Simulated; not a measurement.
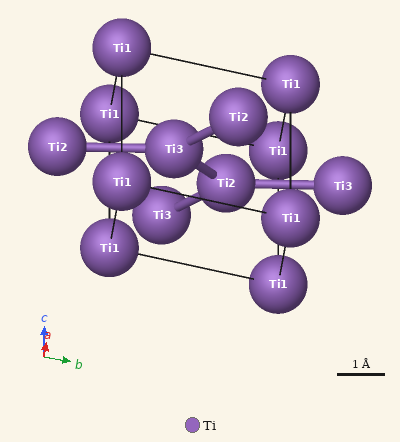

Fig. 1: The input geometry (ball-and-stick view of the cell of the calculation, seen at an oblique angle; bonded neighbours outside the cell are drawn too; atoms are numbered from 1 in the order of the input). An atom can appear more than once, as a periodic image.

## Ti: single-point calculation

Ti (3 atoms in the cell), computed with DFT PBEsol, scalar-relativistic, plane waves, PAW, PAW set soft_1, no spin polarisation.

The structure derives from a Materials Project entry. Figures and captions count atoms from 1; the log counts them from 0 in places.

### Input file
```yaml
crystal:
  lattice:
    - [4.3795, 0.0, 0.0]
    - [-2.18975, 3.7927582559, 0.0]
    - [0.0, 0.0, 3.0669]
  atoms:
    - { symbol: Ti, position: [0.0, 0.0, 0.0] }
    - { symbol: Ti, position: [0.3333333333, 0.6666666667, 0.5] }
    - { symbol: Ti, position: [0.6666666667, 0.3333333333, 0.5] }
basis:
  ecutwfc: 520.0
kpoints:
  mp_grid: { grid: [12, 12, 14] }
hamiltonian:
  xc: pbesol
  pseudopotentials: { kind: paw, paw: { folder: soft_1 } }
scf:
  occupations: { method: gaussian, width: 0.15 }
output:
  forces: true
  stress: true
  eigenvalues: true
  write_density: true
  write_potential: true
  elf: true
  volumetric_format: npy
```

Machine: 2 threads of Intel Xeon (Granite Rapids), 32 GiB of memory available, shared host.

Launch command:
```bash
dft run input.yaml --threads 2 --pin off --max-ram 4096MiB --backend cpu --events-out ev --progress --plain --runs-dir out
```

### What the program printed
```
Warning: [file] the record states the generating functional pbe (its physics header spells it `PBE`), which answers neither for hamiltonian.xc's functional nor for the pbesol family's — results may be inconsistent (PPs are generated against a specific XC)
Engine: dft, x86_64-unknown-linux-gnu
Pseudopotentials: kind: paw
Pseudopotential: Ti, paw, valence charge 12, recommended cutoff 420 eV (normal), [file]
Functional definition: PBEsol
  exchange = pbesol_x
  correlation = pbesol_c
Crystal: 3 atoms, lattice volume = 50.942 Å³
Basis set: ecut = 520 eV, 1349 PW (Γ), exchange–correlation on 72×72×48 points (8 copies of the dense FFT grid, shifted against one another)
Bands: 22, of which v1, the nominal top of the filled ones, is band 18 counted from 1 (17 counted from 0)
Symmetry: 24 space group operations
Space group: P6/mmm (ITA 191), of the structure as read, at distance tolerance 3.7e-5 Å
k-points: 152 of 2016
Non-local potential: Ti, projectors of the file, l = 0: 3, l = 1: 2, l = 2: 3, l = 3: 1
PAW form: soft (Blöchl's): semilocal exchange-correlation on the pseudo side does not see the compensation charge
PAW frozen core: Ti, regenerated for the run's functional, and the local potential with it (the file was generated under x = pbe(κ = 0.804, μ = 0.2195149727645171), c = pbe(β = 0.06672455060314922))
PAW one-centre angular grid: Ti, 590 points (default); XC on 64 Gauss nodes
Initial density: superposition of atomic densities (chi_scale 0.1, normalization cell)
Initial wavefunctions: pseudopotential atomic-orbital guess
Functional: x = pbesol(κ = 0.804, μ = 0.12345679012345678), c = pbesol(β = 0.046)
SCF iter   1: F=—  HF=-7422.281734 eV  |F-HF|=—  |Δ(HF+E_count)|=         —  Δρ=6.92e-2  dr2=3.12e0  ethr=3.10e-3  ⟨swp⟩=3.1  Hψ=11452  notcnv=0
preconditioner: auto → none  [metal: Δε(μ)=0.010 eV  Ē_g=2.789 eV  σ=0.150 eV  W_gap=0.04  n_scr=8 (ndim 8)  ℏωp=18.0 eV  f_vac=0.000  D(μ)=2.72/eV (n_scr^D=26)  sad-step TF]
SCF iter   2: F=—  HF=-7421.671817 eV  |F-HF|=—  |Δ(HF+E_count)|=   6.10e-1  Δρ=3.55e-2  dr2=9.78e-1  ethr=3.10e-3  ⟨swp⟩=2.4  Hψ=6422  notcnv=0
SCF iter   3: F=—  HF=-7421.485548 eV  |F-HF|=—  |Δ(HF+E_count)|=   1.86e-1  Δρ=9.29e-3  dr2=7.77e-2  ethr=2.72e-3  ⟨swp⟩=2.3  Hψ=5055  notcnv=0
SCF iter   4: F=—  HF=-7421.481119 eV  |F-HF|=—  |Δ(HF+E_count)|=   4.43e-3  Δρ=1.63e-3  dr2=9.09e-4  ethr=2.16e-4  ⟨swp⟩=1.9  Hψ=4557  notcnv=0
SCF iter   5: F=—  HF=-7421.481269 eV  |F-HF|=—  |Δ(HF+E_count)|=   1.50e-4  Δρ=3.89e-4  dr2=7.11e-5  ethr=2.52e-6  ⟨swp⟩=2.0  Hψ=6169  notcnv=0
SCF iter   6: F=—  HF=-7421.481272 eV  |F-HF|=—  |Δ(HF+E_count)|=   2.15e-6  Δρ=1.23e-4  dr2=1.37e-5  ethr=1.97e-7  ⟨swp⟩=2.0  Hψ=5125  notcnv=0
SCF iter   7: F=—  HF=-7421.481272 eV  |F-HF|=—  |Δ(HF+E_count)|=   3.79e-7  Δρ=5.11e-5  dr2=2.27e-6  ethr=3.81e-8  ⟨swp⟩=2.0  Hψ=4097  notcnv=0
SCF iter   8: F=—  HF=-7421.481272 eV  |F-HF|=—  |Δ(HF+E_count)|=   2.02e-7  Δρ=1.38e-5  dr2=1.72e-7  ethr=6.30e-9  ⟨swp⟩=1.8  Hψ=3610  notcnv=0
SCF iter   9: F=-7421.481272 eV  HF=-7421.481272 eV  |F-HF|=2.11e-10  |Δ(HF+E_count)|=   1.08e-8  Δρ=6.56e-7  dr2=2.46e-10  ethr=2.78e-10  ⟨swp⟩=6.8  Hψ=16839  notcnv=0
the search or the solves at the SCF's close seem to have found levels that the self-consistency loop had missed (the run counts 5). By its estimate they hold under 1e-12 electrons; where the run keeps them, the occupations were computed again with them
SCF 1 converged in 9 iterations: F = -7421.481272 eV  dr2 = 2.46e-10
  greatest PAW one-centre occupation: 0.999 electrons in one spin orbital (limit 2), on the Ti atom at site 0 (counted from 0), in its partial waves of l = 0
```

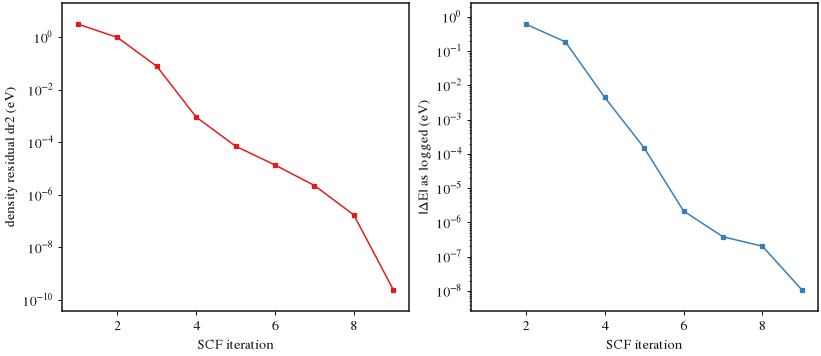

Fig. 2: Convergence of the self-consistent field: density residual dr2 and size of the energy change against the SCF iteration. The residual falls at every step.

```
SCF converged after 9 iterations
Free energy (F): -7421.481272 eV
Harris-Foulkes:  -7421.481272 eV  (|F-HF|=2.11e-10)
Internal energy: -7421.444068 eV  (E = F + TS)
E sigma→0 (E₀):  -7421.462670 eV
Entropy (-TS):   -0.037204 eV (-12.401 meV/atom)
Fermi energy:    13.449957 eV
--- Per-component energies (eV) ---
  E_band       = -464.579014
  E_kinetic    = 845.441667
  E_local      = -2621.114770  (includes V_loc(G=0)·N_el)
  E_nonlocal   = 186.823392
  E_hartree    = 1040.960417
  E_xc         = -345.889250
  E_vxc        = -435.156243  (∫ρ·V_xc dr)
  E_paw        = -3052.749527  (= ΣΔE_a)
  E_vpaw       = -522.494323  (= ΣTr[D̂ρ^β])
  E_aug_tail   = -0.000082  (compensation charges beyond the density's cutoff)
  E_ewald      = -3475.334068
  E_core_change = 0.418154  (= ΣΔE_core)
  E_smearing   = -0.037204  (= −TS)
  E_closure    = -0.000000  (closes the sum)
  Σ components = -7421.481272   (vs F -7421.481272, Δ=0.00e0)
--- Forces (eV/Å), atoms counted from 1 ---
  atom   1  Ti    -0.00000000    -0.00000000     0.00000000
  atom   2  Ti     0.00000000     0.00000000     0.00000000
  atom   3  Ti     0.00000000    -0.00000000     0.00000000
  max |Σ_I F_I| component: 7.40e-17 eV/Å
--- Stress (GPa, compression-positive) ---
        2.825657      -0.000000       0.000000
        0.000000       2.825657       0.000000
        0.000000       0.000000     -15.585278
  P = ⅓ Tr σ = -3.3113 GPa (-33.113 kbar)
--- Band table (eV; the first three rows and the last of 152) ---
  k-point 0: bands = ["-43.2473", "-42.9047", "-42.6316", "-19.6826", "-19.6826", "-19.5973", "-19.5973", "-19.4173", "-19.0937", "-18.9485", "-18.7729", "-18.7729", "7.3274", "11.2773", "12.8892", "12.8892", "13.0024", "13.0024", "14.0923", "14.6143", "14.6143", "14.7069"]
  k-point 1: bands = ["-43.2455", "-42.9043", "-42.6306", "-19.6794", "-19.6794", "-19.5958", "-19.5958", "-19.4260", "-19.1081", "-18.9583", "-18.7742", "-18.7742", "7.4257", "11.3343", "12.7707", "12.7707", "12.9093", "12.9093", "14.2098", "14.5982", "14.5982", "14.6749"]
  k-point 2: bands = ["-43.2404", "-42.9032", "-42.6278", "-19.6704", "-19.6704", "-19.5916", "-19.5916", "-19.4499", "-19.1485", "-18.9857", "-18.7779", "-18.7779", "7.7144", "11.4857", "12.4819", "12.4819", "12.6830", "12.6830", "14.5375", "14.5375", "14.5539", "14.8030"]
  k-point 151: bands = ["-43.2098", "-42.7559", "-42.7559", "-19.8538", "-19.6802", "-19.6802", "-19.3950", "-19.2062", "-19.2062", "-19.1870", "-19.1870", "-18.6851", "10.8043", "11.8822", "12.0740", "12.0740", "12.2835", "12.2835", "13.9628", "13.9628", "14.0866", "14.0866"]
```

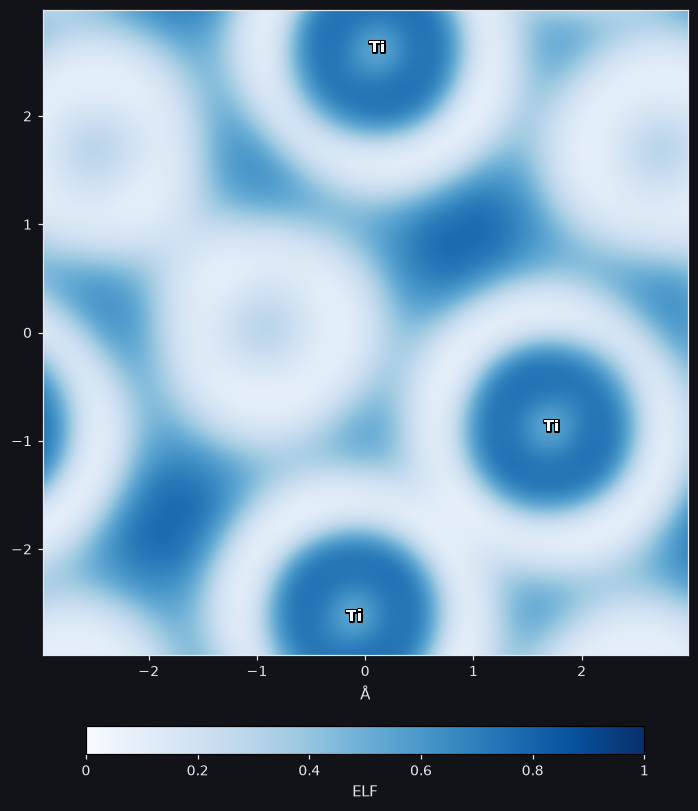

Fig. 3: ELF on the (111) plane of the conventional cell. Atoms in the plane: Ti. Ti–Ti (2.53 Å): the ELF is about 0.10 at the midpoint (no localised pair between them).  The strong features right at Ti lie inside the PAW spheres (semicore, d or f shells) and say nothing about bonding. In a PAW calculation such maps are meaningful between the atoms, not at the nuclei.

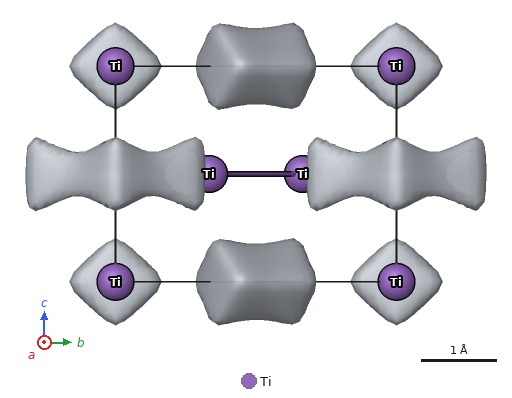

Fig. 4: Isosurface of the electron localisation function at 0.5 (grey), seen along the a axis. Only the valence region is drawn (cores and ρ < 0.01 e/Å³ removed). Sticks mark near contacts. The outline is the cell set on symmetry axes. Values along the shortest contacts: Ti–Ti (2.53 Å): the ELF is about 0.10 at the midpoint (no localised pair between them).

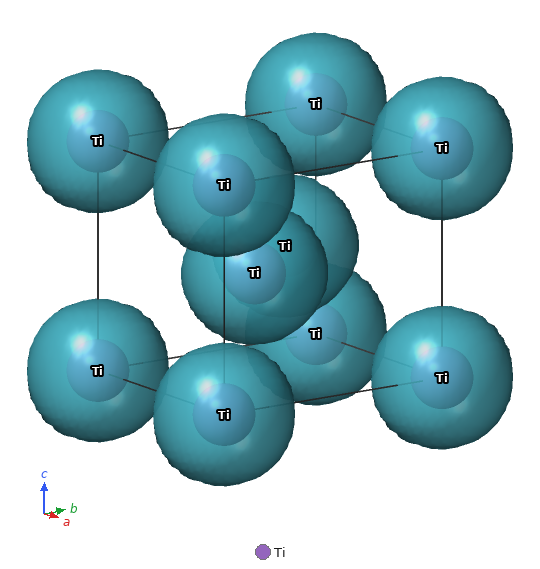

Fig. 5: Isosurface of the valence electron density at 0.6 e/Å³ (cyan), seen slightly off an axis. Sticks mark near contacts. The outline is the cell set on symmetry axes. At this value the density breaks into separate islands; it holds about 75 % of the electrons treated as valence (semicore included). It is pinched off along the Ti–Ti (2.53 Å) contacts. On the grid the lowest density along these lines, outside the cores, is 0.26 e/Å³ (Ti–Ti, 2.53 Å).

### Key numbers

```tsv
quantity	value
outcome	converged
space group (tolerance 0.01 Å)	P6/mmm (191)
electrons treated	36
free energy	−7421.4813 eV
Fermi energy	13.450 eV
gap on the k-point mesh	none (metallic)
pressure	−3.31 GPa
largest force (length of the vector)	under 0.001 eV/Å
wall time	4.2 s (CPU time 7.9 s)
peak memory	0.52 GiB
```

### Notes

Warnings of the run: the PAW datasets were made with another functional.
